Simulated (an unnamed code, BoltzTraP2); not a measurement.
# Band extrema and thermoelectric coefficients of ZnCdS2, part 2 of 4

Wanted: the gap, valleys, effective masses and constant-relaxation-time transport of ZnCdS2.

unnamed code; DFT PBEsol, scalar-relativistic, plane waves, PAW.

So far, gap on the ground-state mesh (eV): step 2 (a first look on a coarse mesh) 1.29; step 3 (relaxing cell and atoms, k-mesh 8×8×6, smearing width 0.02 eV) 1.38. The relaxed cell has a = 3.927, c = 5.656 Å (conventional setting).

**4. Tighter thresholds**

The runs that follow take small differences, which need a base closer to rest than an ordinary relaxation gives.

Input file input.yaml:

```yaml
crystal:
  lattice:
    - [3.9270089582, 0.0, 0.0]
    - [0.0, 3.9270089582, 0.0]
    - [0.0, 0.0, 5.6555104247]
  atoms:
    - { symbol: Zn, position: [0.0, 0.0, 0.5] }
    - { symbol: Cd, position: [0.5, 0.5, 0.0] }
    - { symbol: S, position: [0.5, 0.0, 0.2753523338] }
    - { symbol: S, position: [0.0, 0.5, 0.7246476662] }
kpoints:
  mp_grid: { grid: [8, 8, 6] }
hamiltonian:
  xc: pbesol
scf:
  occupations: { method: fixed }
output:
  forces: true
  stress: true
  eigenvalues: true
  write_density: true
  write_potential: true
  elf: true
  volumetric_format: npy
relax:
  adjacent_minimum: "off"
  f_tol: 0.001
  max_steps: 60
  cell: { stress_tol: 0.01 }
```

The run is started by

```console
$ dft run input.yaml --threads 2 --pin off --max-ram 5120MiB --backend cpu --events-out ev --progress --plain --runs-dir out
```

Numbers of over 12 decimals in the logs are rounded to 6 here.

The program printed:

```text
[...]
Crystal: 4 atoms, lattice volume = 87.216 Å³
Basis set: ecut = 420 eV, 1723 PW (Γ), exchange–correlation on 54×54×80 points (8 copies of the dense FFT grid, shifted against one another)
Bands: 27, of which v1, the nominal top of the filled ones, is band 22 counted from 1 (21 counted from 0)
Symmetry: 8 space group operations
[...]
k-points: 60 of 384 (time reversal used)
[...]
SCF iter   1: F=—  HF=-13237.609620 eV  |F-HF|=—  |Δ(HF+E_count)|=         —  Δρ=5.42e-3  dr2=3.28e-2  ethr=1.77e-3  ⟨swp⟩=5.0  Hψ=5866  notcnv=0  defer=175
[...]
SCF iter   7: F=-13237.600240 eV  HF=-13237.600240 eV  |F-HF|=1.51e-7  |Δ(HF+E_count)|=   2.81e-6  Δρ=9.45e-6  dr2=8.47e-8  ethr=2.27e-10  ⟨swp⟩=11.0  Hψ=12922  notcnv=0
SCF 1 converged in 7 iterations: F = -13237.600240 eV  dr2 = 8.47e-8
[...]
relax step   1: F+E_penalty+E_count = -13237.60024007 eV  Δ(F+E_penalty+E_count) = +0.000e0 eV  max|allowed force component| = 1.663e-3 eV/Å  Δτ_max = 0.0000 Å  P = +0.003 GPa  Ω = 87.216 Å³  (7 SCF iters, dr2 threshold 1.00e-7 eV, accepted)
Crystal: 4 atoms, lattice volume = 87.221 Å³
Basis set: ecut = 420 eV, 1715 PW (Γ), exchange–correlation on 54×54×80 points (8 copies of the dense FFT grid, shifted against one another)
[...]
SCF iter   6: F=-13237.600241 eV  HF=-13237.600241 eV  |F-HF|=5.46e-12  |Δ(HF+E_count)|=  3.06e-10  Δρ=1.58e-7  dr2=2.74e-11  ethr=1.00e-12  ⟨swp⟩=8.7  Hψ=9573  notcnv=0
SCF 2 converged in 6 iterations: F = -13237.600241 eV  dr2 = 2.74e-11
relax step   2: F+E_penalty+E_count = -13237.60024082 eV  Δ(F+E_penalty+E_count) = -7.460e-7 eV  max|allowed force component| = 5.238e-5 eV/Å  Δτ_max = 0.0002 Å  P = -0.000 GPa  Ω = 87.221 Å³  energy of the carried Pulay correction = -1.270e-6 eV  (6 SCF iters, dr2 threshold 1.73e-10 eV, accepted)
[...]
SCF iter   1: F=—  HF=-13237.600198 eV  |F-HF|=—  |Δ(HF+E_count)|=         —  Δρ=1.21e-6  dr2=5.83e-10  ethr=1.07e-7  ⟨swp⟩=3.0  Hψ=10290  notcnv=0  defer=180
eigensolver tolerance schedule: the retry pair's looser diagonalisation over-reported the residual by 80831.92 of it (diagonalisation noise at an unbounded share of the residual, at the tolerance the schedule requests for it); recorded, not acted on — ethr = c·dr2/N_el stays at c = 1.0e-1
SCF iter   2: F=—  HF=-13237.600243 eV  |F-HF|=—  |Δ(HF+E_count)|=   4.56e-5  Δρ=8.06e-7  dr2=2.87e-10  ethr=1.33e-12  ⟨swp⟩=3.4  Hψ=4215  notcnv=0  defer=146
[...]
SCF iter   5: F=-13237.600243 eV  HF=-13237.600243 eV  |F-HF|=5.46e-12  |Δ(HF+E_count)|=  5.46e-12  Δρ=3.68e-8  dr2=1.15e-12  ethr=1.00e-12  ⟨swp⟩=9.3  Hψ=9675  notcnv=0
SCF 3 converged in 5 iterations: F = -13237.600243 eV  dr2 = 1.15e-12
relax step   3: F+E_penalty+E_count = -13237.60024326 eV  Δ(F+E_penalty+E_count) = -2.445e-6 eV  max|allowed force component| = 5.330e-5 eV/Å  Δτ_max = 0.0000 Å  P = -0.000 GPa  Ω = 87.221 Å³  stress off target by 6.71e-3 GPa  SCF on the basis re-selected at this cell (its energy is not comparable with the rows above)  (5 SCF iters)
basis re-selected at this cell: Δ(F+E_penalty+E_count) = -2.445e-6 eV, ΔP = -0.000 GPa vs the last step (what re-selecting the basis moved, of the pressure what is left beyond the Pulay correction that the steps carried, after the strain that the cell walked since its last selection, with what the two solves' SCF thresholds leave and, on support functions, any second-order correction that the steps lacked; it is no m [...]
SCF converged after 5 iterations
Free energy (F): -13237.600243 eV
[...]
Internal energy: -13237.600243 eV  (E = F + TS)
E sigma→0 (E₀):  -13237.600243 eV
Fermi energy:    6.637504 eV
[...]
--- Forces (eV/Å), atoms counted from 1 ---
  atom   1  Zn     0.00000000     0.00000000     0.00000000
  atom   2  Cd     0.00000000     0.00000000     0.00000000
  atom   3  S     -0.00000000     0.00000000     0.00005330
  atom   4  S     -0.00000000     0.00000000    -0.00005330
  max |Σ_I F_I| component: 4.60e-17 eV/Å
--- Stress (GPa, compression-positive) ---
        0.002945       0.000000       0.000000
        0.000000       0.002945       0.000000
        0.000000       0.000000      -0.006712
  P = ⅓ Tr σ = -0.0003 GPa (-0.003 kbar)
--- Band table (eV; the first three rows and the last of 60) ---
  k-point 0: bands = [... 18 lower, 4.4507, 6.4600, 6.6375, 6.6375, 8.0140, 10.0342, 10.7263, 12.9898, ... 1 higher]
  k-point 1: bands = [... 18 lower, 4.5649, 5.8873, 6.4654, 6.4654, 8.6494, 10.1289, 10.7868, 12.6665, ... 1 higher]
  k-point 2: bands = [... 18 lower, 4.8703, 4.9601, 6.0524, 6.0524, 9.6927, 10.3961, 10.8797, 11.9772, ... 1 higher]
  k-point 59: bands = [... 18 lower, 3.9438, 4.0021, 4.0021, 4.1491, 12.0007, 12.0007, 12.1038, 12.4862, ... 1 higher]
--- Relaxed structure (2 steps of the walk, 2 accepted, 1 SCFs on fresh bases) ---
[...]
cell:  # Å, volume = 87.2209 Å³
    - [3.927505, 0.0, 0]
    - [0.0, 3.927505, 0.0]
    - [0, 0.0, 5.654410]
  atoms:
    - { symbol: Zn, position: [0, 0.0, 0.5] }
    - { symbol: Cd, position: [0.5, 0.5, 0.0] }
    - { symbol: S, position: [0.5, 0.0, 0.275382] }
    - { symbol: S, position: [0, 0.5, 0.724618] }
```

Run time: 25 s. Hardware: 2 threads of Arm Neoverse V2, shared host; peak memory 0.42 GiB; 50 s of CPU time.

Little changed from the start: no atom moved by 0.005 Å and no cell edge by 0.1 %.

This step gave:

| Quantity | Value |
| --- | --- |
| pressure | -2.74e-4 GPa |
| volume per atom | 21.81 Å³ |
| gap on the ground-state mesh | 1.377 eV |
| direct gap on the ground-state mesh | 1.377 eV |

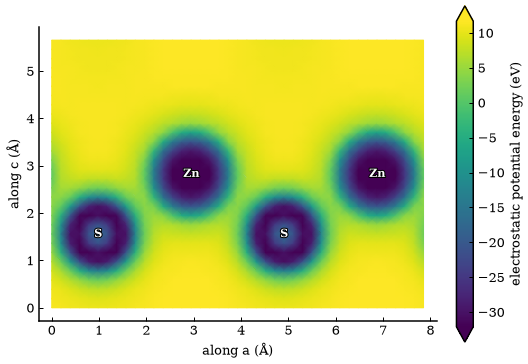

Electrostatic potential energy in the ac plane at fractional y = 0.000, with atoms of Zn and S within 0.2 Å of it. With pseudopotentials it is smooth inside the atoms' cores, unlike the true potential. The map starts off the cell's origin, so that atoms lie inside it.

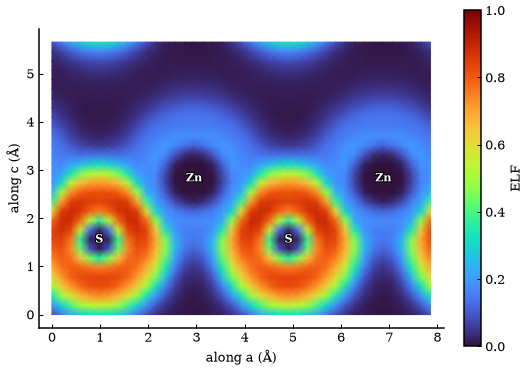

ELF in the ac plane at fractional y = 0.000, with atoms of Zn and S within 0.2 Å of it. It is the smooth field of the valence electrons, not physical close to the nuclei. The map starts off the cell's origin, so that atoms lie inside it.

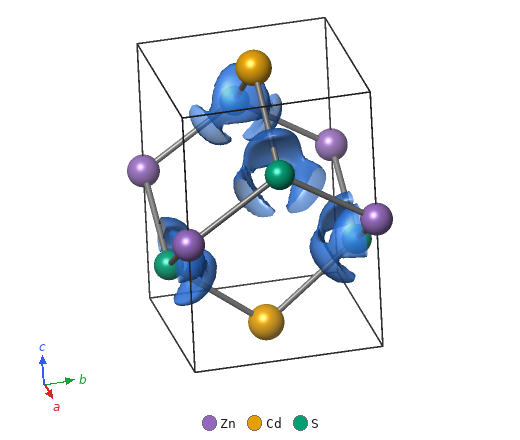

Surface of ELF = 0.84.

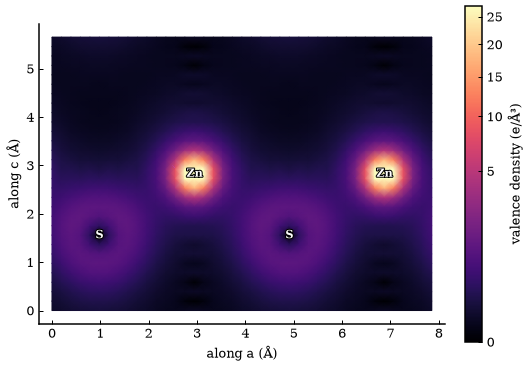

Valence density in the ac plane at fractional y = 0.000, with atoms of Zn and S within 0.2 Å of it. It is the smooth field of the valence electrons, not physical close to the nuclei. The map starts off the cell's origin, so that atoms lie inside it. The colour scale is stretched toward low values.

**5. Bands over the whole zone**

Transport needs the bands over the whole zone. They are solved at fixed density on 14×14×10 points, with empty bands.

Input file input.yaml:

```yaml
crystal:
  lattice:
    - [3.9275049747, 0.0, 0.0]
    - [0.0, 3.9275049747, 0.0]
    - [0.0, 0.0, 5.6544103619]
  atoms:
    - { symbol: Zn, position: [0.0, 0.0, 0.5] }
    - { symbol: Cd, position: [0.5, 0.5, 0.0] }
    - { symbol: S, position: [0.5, 0.0, 0.2753819917] }
    - { symbol: S, position: [0.0, 0.5, 0.7246180083] }
kpoints:
  mp_grid: { grid: [8, 8, 6] }
  band_path:
    path:
      - [[0.0, 0.0, 0.0], [0.0, 0.5, 0.0], [0.5, 0.5, 0.0], [0.0, 0.0, 0.0], [0.0, 0.0, 0.5], [0.0, 0.5, 0.5], [0.5, 0.5, 0.5], [0.0, 0.0, 0.5]]
      - [[0.0, 0.5, 0.0], [0.0, 0.5, 0.5]]
      - [[0.5, 0.5, 0.0], [0.5, 0.5, 0.5]]
    npoints: 8
hamiltonian:
  xc: pbesol
scf:
  occupations: { method: gaussian, width: 0.01 }
  n_extra_bands: 10
output:
  eigenvalues: true
  boltztrap: { nscf_kmesh: [14, 14, 10] }
checkpoint:
  read: start.run
  write: ck
  compress: false
  write_wavefunctions: false
  write_every: 100000
```

The program printed:

```text
Warning: checkpoint.read: basis.xc_grid differs: saved 2, current 1 (points along each axis for each point of the dense box; where the key is left out runs that use forces, runs that use the stress, dielectric runs by a finite field, finite-displacement phonons, runs of phonons.displacement_patterns under a GGA or a meta-GGA, phonons by method: dfpt, dielectric runs by the response, runs on support functions, runs on [...]
[...]
Crystal: 4 atoms, lattice volume = 87.221 Å³
Basis set: ecut = 420 eV, 1715 PW (Γ)
Bands: 32, of which v1, the nominal top of the filled ones, is band 22 counted from 1 (21 counted from 0)
Symmetry: 8 space group operations
[...]
k-points: 60 of 384 (time reversal used)
[...]
SCF iter   3: F=-13237.600337 eV  HF=-13237.600337 eV  |F-HF|=2.18e-11  |Δ(HF+E_count)|=  4.73e-11  Δρ=4.05e-7  dr2=5.91e-11  ethr=1.00e-12  ⟨swp⟩=1.3  Hψ=4508  notcnv=0
SCF 1 converged in 3 iterations: F = -13237.600337 eV  dr2 = 5.91e-11
[...]
NSCF: frozen V_eff on 75 k-points
[...]
SCF converged after 3 iterations
Free energy (F): -13237.600337 eV
[...]
Internal energy: -13237.600337 eV  (E = F + TS)
E sigma→0 (E₀):  -13237.600337 eV
Fermi energy:    7.325796 eV
[...]
--- Band table (eV; the first three rows and the last of 60) ---
  k-point 0: bands = [... 18 lower, 4.4507, 6.4601, 6.6375, 6.6375, 8.0140, 10.0342, 10.7264, 12.9898, ... 6 higher]
  k-point 1: bands = [... 18 lower, 4.5649, 5.8873, 6.4654, 6.4654, 8.6494, 10.1290, 10.7868, 12.6665, ... 6 higher]
  k-point 2: bands = [... 18 lower, 4.8703, 4.9601, 6.0524, 6.0524, 9.6927, 10.3961, 10.8797, 11.9772, ... 6 higher]
  k-point 59: bands = [... 18 lower, 3.9438, 4.0021, 4.0021, 4.1491, 12.0007, 12.0007, 12.1039, 12.4862, ... 6 higher]
```

Elapsed: 35 s, on 2 threads; peak memory 0.52 GiB.

Numbers from this step:

| Quantity | Value |
| --- | --- |
| free energy | -13237.6003 eV |

Electronic bands along the path, in eV, zero at the Fermi level of the run; v1 is the highest filled band, c1 the lowest empty one:

```csv
point,v4,v3,v2,v1,c1,c2,c3,c4
Γ,-2.88,-0.87,-0.69,-0.69,0.69,2.71,3.40,5.66
X,-3.33,-2.91,-1.82,-1.35,3.50,3.95,5.16,5.32
M,-2.98,-2.84,-2.84,-2.73,2.54,2.54,3.08,3.68
Γ,-2.88,-0.87,-0.69,-0.69,0.69,2.71,3.40,5.66
Z,-2.18,-2.18,-1.60,-1.60,3.11,3.12,3.85,3.92
R,-1.82,-1.63,-1.54,-1.30,2.19,2.33,5.61,6.13
A,-3.38,-3.32,-3.32,-3.18,4.67,4.67,4.78,5.16
Z,-2.18,-2.18,-1.60,-1.60,3.11,3.12,3.85,3.92
jump to X,-3.33,-2.91,-1.82,-1.35,3.50,3.95,5.16,5.32
R,-1.82,-1.63,-1.54,-1.30,2.19,2.33,5.61,6.13
jump to M,-2.98,-2.84,-2.84,-2.73,2.54,2.54,3.08,3.68
A,-3.38,-3.32,-3.32,-3.18,4.67,4.67,4.78,5.16
```

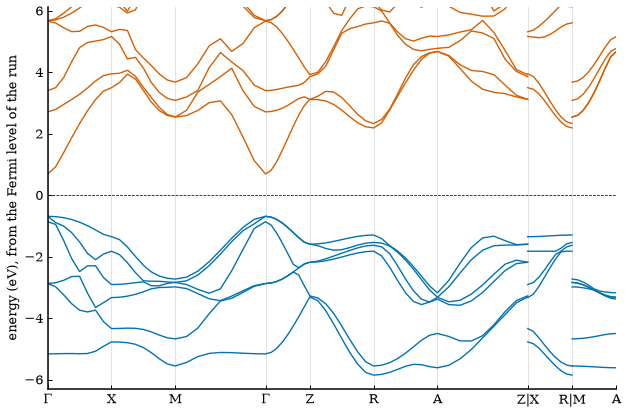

Electronic bands along the path; lines of filled and empty bands in two colours.

The path shows a direct gap of 1.38 eV (valence top at Γ, conduction bottom at Γ).

**6. Effective masses**

Central differences along 13 directions give the curvature at each extremum. Two step lengths are used, which the caption names.

input.yaml, the sections that differ from step 5:

```yaml
kpoints:
  mp_grid: { grid: [8, 8, 6] }
output:
  eigenvalues: true
  eigenstates:
    kpoints:
      - [0.0, 0.0, 0.0]
      - [0.005000655, 0.0, 0.0]
      - [0.0, 0.005000655, 0.0]
      - [0.0, 0.0, 0.007199419]
      - [0.003535997, 0.003535997, 0.0]
      - [0.003535997, -0.003535997, 0.0]
      - [0.003535997, 0.0, 0.005090758]
      - [0.003535997, 0.0, -0.005090758]
      [... 98 more points cut here ...]
# crystal, hamiltonian, scf, checkpoint: as in step 5
```

The program printed:

```text
[...]
Crystal: 4 atoms, lattice volume = 87.221 Å³
Basis set: ecut = 420 eV, 1715 PW (Γ)
Bands: 32, of which v1, the nominal top of the filled ones, is band 22 counted from 1 (21 counted from 0)
Symmetry: 8 space group operations
[...]
k-points: 60 of 384 (time reversal used)
[...]
SCF iter   3: F=-13237.600337 eV  HF=-13237.600337 eV  |F-HF|=2.18e-11  |Δ(HF+E_count)|=  4.73e-11  Δρ=4.05e-7  dr2=5.91e-11  ethr=1.00e-12  ⟨swp⟩=1.3  Hψ=4508  notcnv=0
SCF 1 converged in 3 iterations: F = -13237.600337 eV  dr2 = 5.91e-11
[...]
SCF converged after 3 iterations
Free energy (F): -13237.600337 eV
[...]
Internal energy: -13237.600337 eV  (E = F + TS)
E sigma→0 (E₀):  -13237.600337 eV
Fermi energy:    7.325796 eV
[...]
--- Band table (eV; the first three rows and the last of 60) ---
  k-point 0: bands = [... 18 lower, 4.4507, 6.4601, 6.6375, 6.6375, 8.0140, 10.0342, 10.7264, 12.9898, ... 6 higher]
  k-point 1: bands = [... 18 lower, 4.5649, 5.8873, 6.4654, 6.4654, 8.6494, 10.1290, 10.7868, 12.6665, ... 6 higher]
  k-point 2: bands = [... 18 lower, 4.8703, 4.9601, 6.0524, 6.0524, 9.6927, 10.3961, 10.8797, 11.9772, ... 6 higher]
  k-point 59: bands = [... 18 lower, 3.9438, 4.0021, 4.0021, 4.1491, 12.0007, 12.0007, 12.1039, 12.4862, ... 6 higher]
```

It took 19 s on 2 threads; peak memory 0.42 GiB.

Numbers from this step:

```yaml
gap: 1.377 eV
least_direct_gap_at_the_extrema: 1.377 eV
```

Principal masses from central differences at 0.008 and 0.03 1/Å; none where several bands meet, where no mass tensor could be fitted or where the gap at the point is too small for a parabola. Band extrema:

```
      band  point  k1  k2  k3  valleys in the zone  degeneracy  E - E_VBM (eV)  direct gap there (eV)  m1 (m_e)  m2 (m_e)  m3 (m_e)  DOS mass of one valley (m_e)  conductivity mass (m_e)  non-parabolicity (1/eV)
conduction      Γ   0   0   0                    1           1           1.377                  1.377     0.136     0.136     0.149                          0.14                     0.14                        -
   valence      Γ   0   0   0                    1           2               0                  1.377         -         -         -                             -                        -                        -
```

Cartesian directions of the cell. Directional masses, by row:

```
      band  point  branch from the edge  offset from the edge (eV)  m along 100 (m_e)  m along 010 (m_e)  m along 001 (m_e)  m along 110 (m_e)  m along 101 (m_e)  m along 011 (m_e)  m along 111 (m_e)
conduction      Γ                     1                          0              0.135              0.135              0.149              0.135              0.142              0.142               0.14
   valence      Γ                     1                          0               3.48               3.48              0.718              0.734               1.19               1.19              0.728
   valence      Γ                     2                          0              0.126              0.126              0.718              0.145              0.215              0.215              0.198
```

Band alignment, in eV, zero at the valence-band maximum:

```
              energy (eV)
conduction Γ         1.38
   valence Γ         0.00
   valence Γ         0.00
```

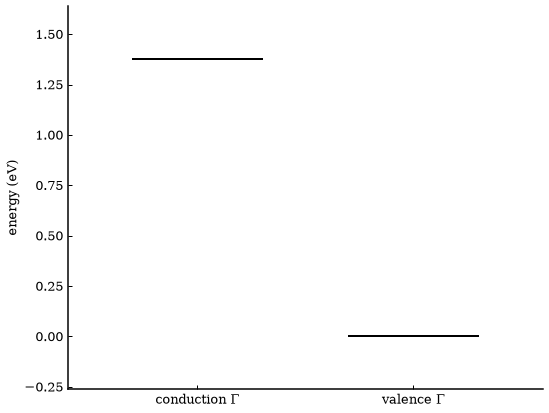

Band alignment.

The refined gap is 1.377 eV, within a few meV of the value on the ground-state mesh.

(Continued in part 3 of 4.)

[Launcher and loader lines and one remark on files are left out of these logs.]

[Logs are printed without paths, hosts, clocks, repeated set-up lines and the standing remarks that a program may print on its own settings, such as how far it seeks lower states.]

[Hosts, paths, dates, database ids (printed as entryN), source tags and the programs' standing remarks are cut or masked in the printed files.]
